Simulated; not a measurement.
# Be (Im-3m, 1 atom in the cell): a soft mode frozen in, part 2 of 2

Wanted: the energy along a soft mode of Be (Im-3m, 1 atom in the cell) and the structure at the end.

DFT PBEsol, scalar-relativistic, plane waves, PAW.

So far, highest frequency on the path or at a solved wavevector (cm⁻¹): step 2 (the dispersion) 686. Also lowest frequency on the path (cm⁻¹): step 2 -40.0.

This is not the structure that Be takes at ambient pressure and room temperature (hexagonal, No. 194); it is a model or a phase of other conditions.

**6. Relaxation from the frozen mode**

Starting from the lowest point found, all atoms and the cell are let go, so that strain and other modes of the same symmetry can join in.

input.yaml

```yaml
crystal:
  lattice:
    - [-1.2464343307, 1.2464343307, 1.2464343307]
    - [1.2464343307, -1.2464343307, 1.2464343307]
    - [2.4928686614, 2.4928686614, 0.0]
  atoms:
    - { symbol: Be, position: [-0.0397112575, 0.0397112575, 0.0] }
    - { symbol: Be, position: [0.5397112575, 0.4602887425, 0.5] }
kpoints:
  mp_grid: { grid: [18, 18, 12] }
hamiltonian:
  xc: pbesol
scf:
  occupations: { method: methfessel_paxton, width: 0.15 }
output:
  forces: true
  stress: true
  eigenvalues: true
relax:
  adjacent_minimum: "off"
  f_tol: 0.002
  max_steps: 120
  cell: { stress_tol: 0.03 }
```

Started as:

```
> dft run input.yaml --threads 4 --pin off --max-ram 7168MiB --backend cpu --events-out ev --progress --plain --runs-dir out
```

Numbers of over 12 decimals in the logs are rounded to 6 here.

Log:

```text
[...]
Crystal: 2 atoms, lattice volume = 15.492 Å³
Basis set: ecut = 420 eV, 291 PW (Γ), exchange–correlation on 30×30×48 points (8 copies of the dense FFT grid, shifted against one another)
Bands: 6, of which v1, the nominal top of the filled ones, is band 2 counted from 1 (1 counted from 0)
Symmetry: 8 space group operations
[...]
k-points: 637 of 3888
[...]
SCF iter   1: F=—  HF=-180.510663 eV  |F-HF|=—  |Δ(HF+E_count)|=         —  Δρ=1.29e-3  dr2=1.56e-4  ethr=1.77e-3  ⟨swp⟩=5.2  Hψ=32438  notcnv=0
[...]
SCF iter   4: F=-180.510620 eV  HF=-180.510620 eV  |F-HF|=4.55e-10  |Δ(HF+E_count)|=   1.92e-7  S|Δr|=    0.00e0  Δρ=9.84e-7  dr2=4.89e-11  ethr=2.50e-9  ⟨swp⟩=3.3  Hψ=10774  notcnv=0
SCF 1 converged in 4 iterations: F = -180.510620 eV  dr2 = 4.89e-11
[...]
relax step   1: F+E_penalty+E_count = -180.51061969 eV  Δ(F+E_penalty+E_count) = +0.000e0 eV  max|allowed force component| = 2.269e-2 eV/Å  Δτ_max = 0.0000 Å  P = +1.196 GPa  Ω = 15.492 Å³  (4 SCF iters, dr2 threshold 1.00e-7 eV, accepted)
Crystal: 2 atoms, lattice volume = 15.525 Å³
Basis set: ecut = 420 eV, 301 PW (Γ), exchange–correlation on 30×30×48 points (8 copies of the dense FFT grid, shifted against one another)
[...]
iter 1 solved again at ethr=3.74e-5 eV; its pass at ethr=3.10e-3 eV (dr2=1.50e-3 eV) is discarded
[...]
SCF iter   5: F=-180.567395 eV  HF=-180.567395 eV  |F-HF|=3.98e-13  |Δ(HF+E_count)|=  8.70e-12  S|Δr|=    0.00e0  Δρ=2.79e-7  dr2=6.36e-12  ethr=4.94e-11  ⟨swp⟩=1.2  Hψ=9685  notcnv=0
SCF 2 converged in 5 iterations: F = -180.567395 eV  dr2 = 6.36e-12
[...]
relax step   2: F+E_penalty+E_count = -180.56739512 eV  Δ(F+E_penalty+E_count) = -5.678e-2 eV  max|allowed force component| = 2.170e-1 eV/Å  Δτ_max = 0.0155 Å  P = +1.161 GPa  Ω = 15.525 Å³  energy of the carried Pulay correction = -4.656e-6 eV  (5 SCF iters, dr2 threshold 2.00e-7 eV, accepted)
Crystal: 2 atoms, lattice volume = 15.589 Å³
Basis set: ecut = 420 eV, 311 PW (Γ), exchange–correlation on 30×30×48 points (8 copies of the dense FFT grid, shifted against one another)
[...]
SCF iter   5: F=-180.687301 eV  HF=-180.687301 eV  |F-HF|=1.71e-12  |Δ(HF+E_count)|=   1.13e-9  S|Δr|=    0.00e0  Δρ=7.47e-7  dr2=5.44e-11  ethr=1.13e-10  ⟨swp⟩=1.4  Hψ=9875  notcnv=0
SCF 3 converged in 5 iterations: F = -180.687301 eV  dr2 = 5.44e-11
[...]
relax step   3: F+E_penalty+E_count = -180.68730073 eV  Δ(F+E_penalty+E_count) = -1.199e-1 eV  max|allowed force component| = 8.030e-2 eV/Å  Δτ_max = 0.1094 Å  P = +0.604 GPa  Ω = 15.589 Å³  energy of the carried Pulay correction = -1.346e-5 eV  (5 SCF iters, dr2 threshold 2.00e-7 eV, accepted)
[... from here on, the SCF cycles and remarks between the steps are left out ...]
relax step   4: F+E_penalty+E_count = -180.68218044 eV  Δ(F+E_penalty+E_count) = +5.120e-3 eV  max|allowed force component| = 6.090e-2 eV/Å  Δτ_max = 0.0509 Å  P = +1.212 GPa  Ω = 15.534 Å³  energy of the carried Pulay correction = -5.879e-6 eV  (4 SCF iters, dr2 threshold 2.00e-7 eV, rejected (line search))
relax step   5: F+E_penalty+E_count = -180.69564668 eV  Δ(F+E_penalty+E_count) = -8.346e-3 eV  max|allowed force component| = 4.705e-4 eV/Å  Δτ_max = 0.0273 Å  P = +0.322 GPa  Ω = 15.628 Å³  energy of the carried Pulay correction = -1.877e-5 eV  (5 SCF iters, accepted)
relax step   6: F+E_penalty+E_count = -180.69625431 eV  Δ(F+E_penalty+E_count) = -6.076e-4 eV  max|allowed force component| = 6.189e-4 eV/Å  Δτ_max = 0.0010 Å  P = +0.081 GPa  Ω = 15.646 Å³  energy of the carried Pulay correction = -2.132e-5 eV  (3 SCF iters, dr2 threshold 2.00e-7 eV, accepted)
relax step   7: F+E_penalty+E_count = -180.69625522 eV  Δ(F+E_penalty+E_count) = -9.110e-7 eV  max|allowed force component| = 5.827e-4 eV/Å  Δτ_max = 0.0000 Å  P = +0.049 GPa  Ω = 15.650 Å³  energy of the carried Pulay correction = -2.186e-5 eV  (2 SCF iters, dr2 threshold 2.00e-7 eV, accepted)
relax step   8: F+E_penalty+E_count = -180.69629441 eV  Δ(F+E_penalty+E_count) = -3.919e-5 eV  max|allowed force component| = 1.577e-4 eV/Å  Δτ_max = 0.0004 Å  P = +0.005 GPa  Ω = 15.658 Å³  energy of the carried Pulay correction = -2.285e-5 eV  (3 SCF iters, dr2 threshold 2.00e-7 eV, accepted)
relax step   9: F+E_penalty+E_count = -180.69629459 eV  Δ(F+E_penalty+E_count) = -1.787e-7 eV  max|allowed force component| = 2.907e-5 eV/Å  Δτ_max = 0.0001 Å  P = +0.000 GPa  Ω = 15.658 Å³  energy of the carried Pulay correction = -2.295e-5 eV  (2 SCF iters, dr2 threshold 2.49e-9 eV, accepted)
relax step  10: F+E_penalty+E_count = -180.69672531 eV  Δ(F+E_penalty+E_count) = -4.307e-4 eV  max|allowed force component| = 6.871e-5 eV/Å  Δτ_max = 0.0000 Å  P = +0.036 GPa  Ω = 15.658 Å³  stress off target by 9.06e-2 GPa  SCF on the basis re-selected at this cell (its energy is not comparable with the rows above)  (4 SCF iters)
relax step  11: F+E_penalty+E_count = -180.69672604 eV  Δ(F+E_penalty+E_count) = -7.350e-7 eV  max|allowed force component| = 2.295e-5 eV/Å  Δτ_max = 0.0001 Å  P = +0.001 GPa  Ω = 15.663 Å³  energy of the carried Pulay correction = -7.586e-7 eV  (2 SCF iters, dr2 threshold 2.05e-8 eV, accepted)
[...]
SCF iter   4: F=-180.696727 eV  HF=-180.696727 eV  |F-HF|=1.42e-12  |Δ(HF+E_count)|=  5.71e-12  S|Δr|=    0.00e0  Δρ=1.89e-7  dr2=1.62e-12  ethr=1.00e-12  ⟨swp⟩=4.0  Hψ=9670  notcnv=0
SCF 12 converged in 4 iterations: F = -180.696727 eV  dr2 = 1.62e-12
relax step  12: F+E_penalty+E_count = -180.69672675 eV  Δ(F+E_penalty+E_count) = -7.029e-7 eV  max|allowed force component| = 1.508e-5 eV/Å  Δτ_max = 0.0000 Å  P = +0.001 GPa  Ω = 15.663 Å³  stress off target by 1.99e-3 GPa  SCF on the basis re-selected at this cell (its energy is not comparable with the rows above)  (4 SCF iters)
[...]
SCF converged after 4 iterations
[...]
Free energy (F): -180.696727 eV
[...]
Internal energy: -180.696456 eV  (E = F + TS)
E sigma→0 (E₀):  -180.696659 eV
Entropy (-TS):   -0.000271 eV (-0.135 meV/atom)
Fermi energy:    8.360248 eV
[...]
--- Forces (eV/Å), atoms counted from 1 ---
  atom   1  Be    -0.00001508     0.00001508     0.00000000
  atom   2  Be     0.00001508    -0.00001508    -0.00000000
  max |Σ_I F_I| component: 0.00e0 eV/Å
--- Stress (GPa, compression-positive) ---
        0.001566      -0.000428      -0.000000
       -0.000428       0.001566       0.000000
       -0.000000       0.000000       0.001281
  P = ⅓ Tr σ = 0.0015 GPa (0.015 kbar)
--- Band table (eV; the first three rows and the last of 637) ---
[...]
--- Relaxed structure (10 steps of the walk, 9 accepted, 2 SCFs on fresh bases) ---
  F+E_penalty+E_count = -180.69672675 eV   max|allowed force component| = 1.508e-5 eV/Å   (the final SCF, on the basis selected at the relaxed cell)
  cell:  # Å, volume = 15.6627 Å³
    - [-1.379164, 1.379164, 1.126085]
    - [1.379164, -1.379164, 1.126085]
    - [2.521270, 2.521270, 0]
  atoms:
    - { symbol: Be, position: [-0.083334, 0.083334, 0.0] }
    - { symbol: Be, position: [0.583334, 0.416666, 0.5] }
```

The job ended after 16 s (4 threads of Arm Neoverse V1, shared host; peak memory 0.38 GiB).

Step by step:

| step | energy less that of the first step (eV) | largest force component (eV/Å) | pressure (GPa) | volume (Å³) |
| --- | --- | --- | --- | --- |
| 1 | 0.0000 | 0.0227 | 1.20 | 15.49 |
| 2 | -0.0568 | 0.2170 | 1.16 | 15.53 |
| 3 | -0.1767 | 0.0803 | 0.60 | 15.59 |
| 4 | -0.1716 | 0.0609 | 1.21 | 15.53 |
| 5 | -0.1850 | 0.0005 | 0.32 | 15.63 |
| 6 | -0.1856 | 0.0006 | 0.08 | 15.65 |
| 7 | -0.1856 | 0.0006 | 0.05 | 15.65 |
| 8 | -0.1857 | 0.0002 | 0.01 | 15.66 |
| 9 | -0.1857 | 0.0000 | 0.00 | 15.66 |
| 10* | -0.1861 | 0.0001 | 0.04 | 15.66 |
| 11 | -0.1861 | 0.0000 | 0.00 | 15.66 |
| 12* | -0.1861 | 0.0000 | 0.00 | 15.66 |

Relaxation steps marked * repeat the geometry before them on a plane-wave basis chosen anew for their cell, so energy and pressure can jump there. Relaxation step 4 was tried and not accepted.

Forces are held to the 8 operations that the run works with; a distortion that breaks them can't arise in this run.

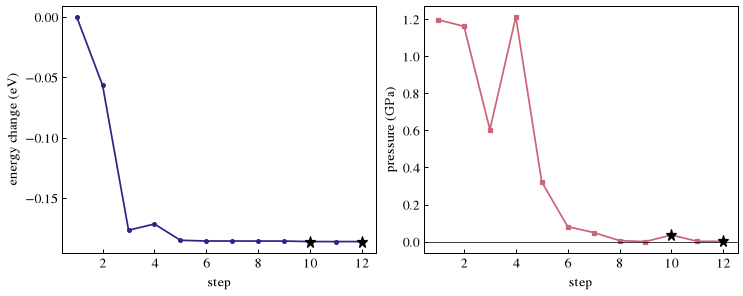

Energy and pressure along the relaxation. Stars mark steps on a basis chosen anew.

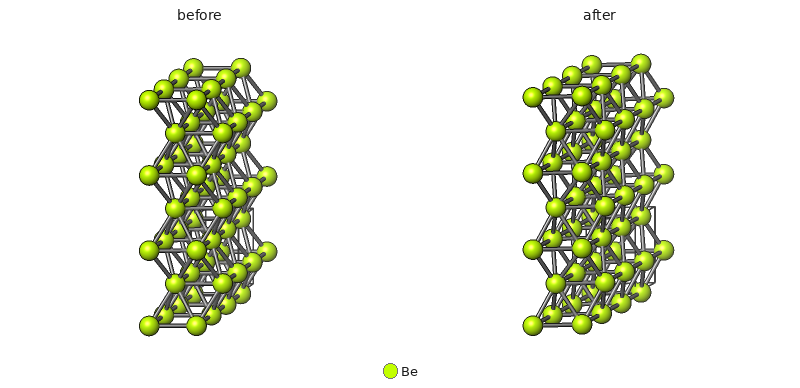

Before and after, at one scale.

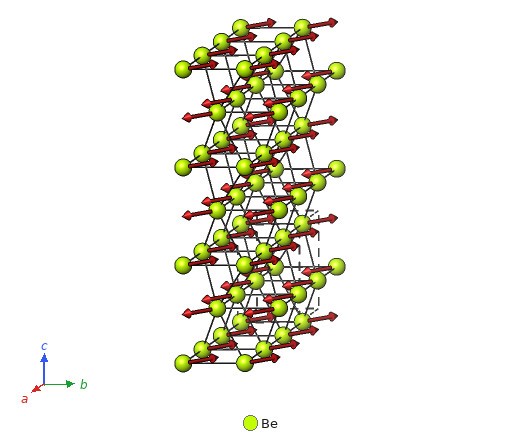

Displacements in the relaxation, exaggerated, measured against the changing cell; the longest in the cell stands for 0.17 Å. 4×2×3 cells are drawn. Some periodic images of atoms are drawn too.

| cell as run | before | after | change |
| --- | --- | --- | --- |
| a (Å) | 2.159 | 2.252 | +4.3 % |
| b (Å) | 2.159 | 2.252 | +4.3 % |
| c (Å) | 3.525 | 3.566 | +1.1 % |
| γ (°) | 109.47 | 120.00 | +9.6 % |
| volume (Å³/atom) | 7.75 | 7.83 | +1.1 % |

The atoms that moved most (Å, as changes of fractional coordinates times the final cell):

| atom | dx | dy | dz | length |
| --- | --- | --- | --- | --- |
| Be1 | 0.120 | -0.120 | 0.000 | 0.170 |
| Be2 | -0.120 | 0.120 | 0.000 | 0.170 |

Final coordinates:

```cif
data_structure
_symmetry_space_group_name_H-M 'P 1'
_symmetry_Int_Tables_number 1
_cell_length_a 2.2522
_cell_length_b 2.2522
_cell_length_c 3.5656
_cell_angle_alpha 90.000
_cell_angle_beta 90.000
_cell_angle_gamma 120.000
_cell_volume 15.66
loop_
_atom_site_label
_atom_site_type_symbol
_atom_site_fract_x
_atom_site_fract_y
_atom_site_fract_z
_atom_site_occupancy
Be1 Be 0.91667 0.08333 0.00000 1
Be2 Be 0.58333 0.41667 0.50000 1
```

Numbers from this step:

* pressure: 0.001471 GPa
* volume per atom: 7.831 Å³

The distorted start has space group Cmcm; the relaxation ends in P6_3/mmc.

**7. The new phase in its own primitive cell**

The relaxed structure is symmetrised, reduced to its primitive cell and relaxed tightly, as its phonons need.

input.yaml, the sections that differ from step 6:

```yaml
crystal:
  lattice:
    - [2.2521671657, 0.0, 0.0]
    - [-1.1260835828, 1.950433979, 0.0]
    - [0.0, 0.0, 3.5656142435]
  atoms:
    - { symbol: Be, position: [0.6666666667, 0.3333333333, 0.75] }
    - { symbol: Be, position: [0.3333333333, 0.6666666667, 0.25] }
kpoints:
  mp_grid: { grid: [21, 21, 12] }
relax:
  adjacent_minimum: "off"
  f_tol: 0.001
  max_steps: 60
  cell: { stress_tol: 0.01 }
# hamiltonian, scf, output: as in step 6
```

Log:

```text
[...]
Crystal: 2 atoms, lattice volume = 15.663 Å³
Basis set: ecut = 420 eV, 311 PW (Γ), exchange–correlation on 32×32×48 points (8 copies of the dense FFT grid, shifted against one another)
Bands: 6, of which v1, the nominal top of the filled ones, is band 2 counted from 1 (1 counted from 0)
Symmetry: 24 space group operations
[...]
k-points: 336 of 5292
[...]
P = ⅓ Tr σ = 0.0087 GPa (0.087 kbar)
--- Band table (eV; the first three rows and the last of 336) ---
[...]
--- Relaxed structure (3 steps of the walk, 3 accepted, 1 SCFs on fresh bases) ---
[...]
cell:  # Å, volume = 15.6684 Å³
    - [2.254863, -2.8902125546338358e-11, 0.0]
    - [-1.127431, 1.952769, 0.0]
    - [0.0, 0.0, 3.558387]
  atoms:
    - { symbol: Be, position: [0.666667, 0.333333, 0.750000] }
    - { symbol: Be, position: [0.333333, 0.666667, 0.25] }
[key lines of the parts left out:]
SCF converged after 4 iterations
Free energy (F): -180.696519 eV
Fermi energy:    8.228937 eV
```

Run time: 3.1 s. Hardware: 4 threads; peak memory 0.33 GiB; 11 s of CPU time.

Step by step:

| step | energy less that of the first step (eV) | largest force component (eV/Å) | pressure (GPa) | volume (Å³) |
| --- | --- | --- | --- | --- |
| 1 | 0.0000 | 0.0000 | 0.02 | 15.66 |
| 2 | -0.0001 | 0.0000 | 0.02 | 15.67 |
| 3 | -0.0001 | 0.0000 | 0.01 | 15.67 |
| 4* | -0.0001 | 0.0000 | 0.01 | 15.67 |

Relaxation steps marked * repeat the geometry before them on a plane-wave basis chosen anew for their cell, so energy and pressure can jump there.

The run keeps the 24 symmetry operations that it works with, so distortions that break them were not tested.

| conventional cell, symmetrised | before | after | change |
| --- | --- | --- | --- |
| a (Å) | 2.252 | 2.255 | +0.1 % |
| b (Å) | 2.252 | 2.255 | +0.1 % |
| c (Å) | 3.566 | 3.558 | -0.2 % |
| volume (Å³/atom) | 7.83 | 7.83 | +0.0 % |

Final coordinates:

```
Be
1.0
     2.25486    0.00000    0.00000
    -1.12743    1.95277    0.00000
     0.00000    0.00000    3.55839
Be
2
Direct
  0.66667 0.33333 0.75000
  0.33333 0.66667 0.25000
```

Numbers from this step:

- pressure: 0.008660 GPa
- volume per atom: 7.834 Å³

The forces vanish by symmetry and the pressure is 0.009 GPa, within the tolerances set. The cell now holds 7.83 Å³/atom.

**8. Modes of the new phase, k-mesh 21×21×12**

A relaxed structure may still be a saddle point, so its zone-centre modes are computed. No field response is asked, since the mesh shows no gap.

input.yaml, the sections that differ from step 7:

```yaml
crystal:
  lattice:
    - [2.2548628953, 0.0, 0.0]
    - [-1.1274314476, 1.9527685494, 0.0]
    - [0.0, 0.0, 3.558386995]
  atoms:
    - { symbol: Be, position: [0.6666666667, 0.3333333333, 0.75] }
    - { symbol: Be, position: [0.3333333333, 0.6666666667, 0.25] }
output:
  eigenvalues: true
phonons:
  method: dfpt
# kpoints, hamiltonian, scf: as in step 7
# relax: removed
```

Log:

```text
zone centre: on kpoints.mp_grid the ground state, and the responses unless they are solved on pairs of k-points, stand on 847 of the mesh's 5292 k-points, reduced under 4 symmetry operations, with k and −k counted as one. Each operation leaves every solved displacement unchanged or reverses it
[...]
Crystal: 2 atoms, lattice volume = 15.668 Å³
Basis set: ecut = 420 eV, 311 PW (Γ), exchange–correlation on 32×32×48 points (8 copies of the dense FFT grid, shifted against one another)
Bands: 6, of which v1, the nominal top of the filled ones, is band 2 counted from 1 (1 counted from 0)
Symmetry: 24 space group operations
k-points: 847 of 5292 (irreducible under 4 space group operations, time reversal used)
[...]
SCF iter   1: F=—  HF=-180.696656 eV  |F-HF|=—  |Δ(HF+E_count)|=         —  Δρ=1.60e-3  dr2=3.00e-4  ethr=1.77e-3  ⟨swp⟩=5.4  Hψ=43163  notcnv=0
[...]
SCF iter   6: F=-180.696519 eV  HF=-180.696519 eV  |F-HF|=5.68e-14  |Δ(HF+E_count)|=  2.84e-13  S|Δr|=    0.00e0  Δρ=2.66e-8  dr2=4.27e-14  ethr=1.00e-12  ⟨swp⟩=4.1  Hψ=12820  notcnv=0
SCF 1 converged in 6 iterations: F = -180.696519 eV  dr2 = 4.27e-14
[...]
DFPT response loops at Γ: preconditioner auto → Kerker (q_TF=auto, 2.173 Å⁻¹) (partly filled bands, converged f_vac=0.000); β = 1.00, the filter's whole step (`scf.mixing.beta` (0.50) is not read by the response loops under this deck's `scf.mixing.preconditioner`; to damp them name `kerker` or `kerker_dos`, under which they read `scf.mixing.beta`, and type it under 1.00, their step now; both keys bind the ground state too); Broyden in place of MSR1
SCF converged after 6 iterations
[...]
Free energy (F): -180.696519 eV
[...]
Internal energy: -180.695867 eV  (E = F + TS)
E sigma→0 (E₀):  -180.696356 eV
Entropy (-TS):   -0.000652 eV (-0.326 meV/atom)
Fermi energy:    8.228937 eV
[...]
--- Band table (eV; the first three rows and the last of 847) ---
[...]
--- Phonons (Γ-DFPT): 2 representative perturbations + reference, on 847 of 5292 k-points (Σ response iterations 6) ---
  k mesh reduced under 4 symmetry operations, with k and −k counted as one. Each operation leaves every solved displacement unchanged or reverses it
  ASR residual: 1.889e-4 → 0.000e0 eV/Å²; symmetrization residual: 1.363e-11 eV/Å²
  ASR residual per site (eV/Å²): 1.89e-4 1.89e-4
  Γ frequencies (cm⁻¹): 0.00 0.00 0.00 461.25 461.25 700.56
  non-analytic LO–TO correction: not included (Born effective charges unavailable; polar crystals: no LO–TO splitting at Γ)
```

Run time: 4.9 s. Hardware: 4 threads; peak memory 0.52 GiB.

Numbers from this step:

| Item | Value |
| --- | --- |
| sum-rule residual before enforcement | 1.89e-4 eV/Å² |
| point group | 6/mmm |
| highest optical mode at the zone centre (no LO-TO term) | 700.6 cm⁻¹ |
| lowest optical zone-centre mode | 461.2 cm⁻¹ |

Patterns of degenerate modes are one choice out of their space. Modes at Γ:

| mode | frequency (cm⁻¹) | symmetry |
| --- | --- | --- |
| 1 | 0.0 | acoustic |
| 2 | 0.0 | acoustic |
| 3 | 0.0 | acoustic |
| 4 | 461.2 | E2g |
| 5 | 461.2 | E2g |
| 6 | 700.6 | B1g |

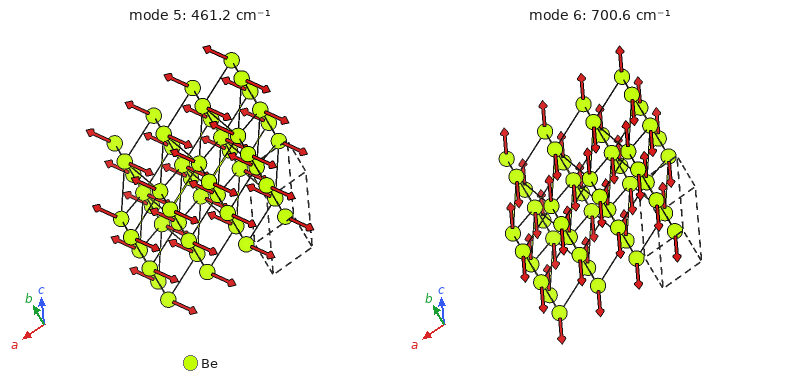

Displacement patterns of modes 5 and 6 at Γ; arrows are exaggerated. 4×3×2 cells are drawn.

Before it was imposed, the acoustic sum rule was missed by 1.9e-4 eV/Å². Small misses are needed for a sound result but don't prove that mesh and cutoff are converged. The lowest optical mode is real, 461 cm⁻¹.

**9. The phases reached**

The phases reached along the modes that were followed are set side by side.

Energies are those of the first relaxation, on the mesh of the frozen mode; space group, volume and gap are those of the last relaxation. Phases, by row:

| mode frozen in | space group | energy from parent (meV/atom) | volume (Å³/atom) | gap on mesh (eV) | lowest zone-centre optical mode (cm⁻¹) | largest shift (Å) |
| --- | --- | --- | --- | --- | --- | --- |
| parent | Im-3m | 0 | 7.746 | 0 | – | – |
| q = (0, 0, -0.5), 40i cm⁻¹ | P6_3/mmc | -95.92 | 7.83 | 0 | 461.2 | 0.325 |

**10. What came out**

| Quantity | Value |
| --- | --- |
| unstable mode of the parent | q = (0, 0, -0.5), 40i cm⁻¹ |
| depth at the lowest point sampled | 2.86 meV/atom |
| largest atomic shift at that point | 0.14 Å |
| space group reached (within 0.01 Å) | P6_3/mmc |
| energy gained over the parent (first relaxation, on the mesh of the frozen mode) | 95.9 meV/atom |
| volume per atom, phase reached | 7.83 Å³ |
| lowest optical zone-centre mode, phase reached | 461 cm⁻¹ |
| highest optical mode at the zone centre (no LO-TO term), phase reached | 701 cm⁻¹ |

**Reading.** Along this mode the structure falls into P6_3/mmc, 95.9 meV/atom below the parent. At the parent's cell the well is 2.861 meV/atom deep on the steps tried, with its lowest point at a shift of 0.14 Å. Relaxing atoms and cell changes the gain by +93.06 meV/atom against the lowest step (energies at zero smearing). Most of the total comes from this relaxation. The new phase has no imaginary mode at the zone centre of its cell; other wavevectors were not checked. Each path keeps the symmetry of its pattern, so a lower phase may lie along a pattern not tried. With no gap, or one that is small against the smearing, the frequencies hang on the k mesh and the smearing, most of all near Kohn anomalies. A phonon run warned that its eigensolver left some bands unconverged in a pass.

[Logs are printed without paths, hosts, clocks, repeated set-up lines and the standing remarks that a program may print on its own settings, such as how far it seeks lower states.]

[Hosts, paths, dates, database ids (printed as entryN), source tags and the programs' standing remarks are cut or masked in the printed files.]
